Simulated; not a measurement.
# Unfolded bands of LaAl₂ at 300 K

LaAl₂ (space group Fd3̄m) as one snapshot of a short molecular-dynamics run at 300 K. The left panel holds the bands of the unchanged small cell, the right one the changed cell's states, each weighed by how much of the small cell's wave vector k it holds. For this picture levels are drawn 160 meV wide (full width at half height); bright means much weight. Lines join levels by number, so crossings can look like narrow gaps. Taken from an LDA+U calculation by the program (a plane-wave cutoff of 420 eV and 4 × 4 × 4 k-points). Zero is the Fermi level.

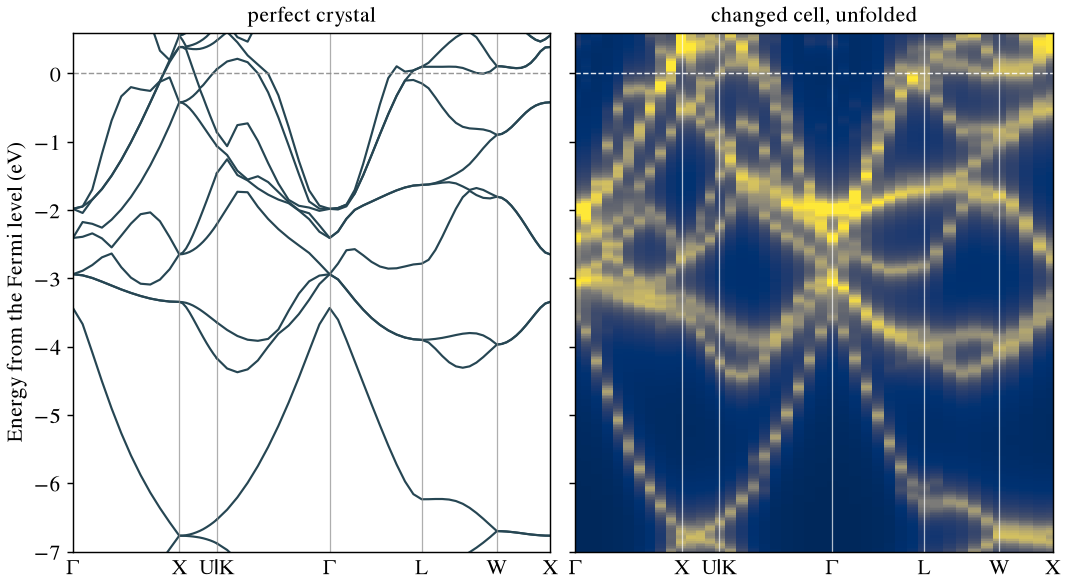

Of the filled weight down to −5.0 eV, 35 % lies in levels that hold at least 0.8 of a state, those at one energy counted together, and 39 % in fragments under 0.5. So the bands are blurred but not washed out by thermal motion. One set of positions of 24 atoms is shown; an average over many would turn the separate levels into smooth, broadened bands. The run says nothing on whether this crystal structure is the stable one. Spin–orbit coupling is left out.

Run times and hardware (LDA+U, LaAl2, cutoff 420 eV), all on 4 threads of Intel Xeon Platinum 8581C at 2.10GHz (Emerald Rapids), shared host:

| run | atoms | k-mesh | dense mesh | wall time |
| --- | --- | --- | --- | --- |
| SCF, states at listed k-points and DOS | 24 | 4×4×4 | – | 1.8 min |
| SCF, bands and DOS | 6 | 8×8×8 | 12×12×12 | 6.2 s |
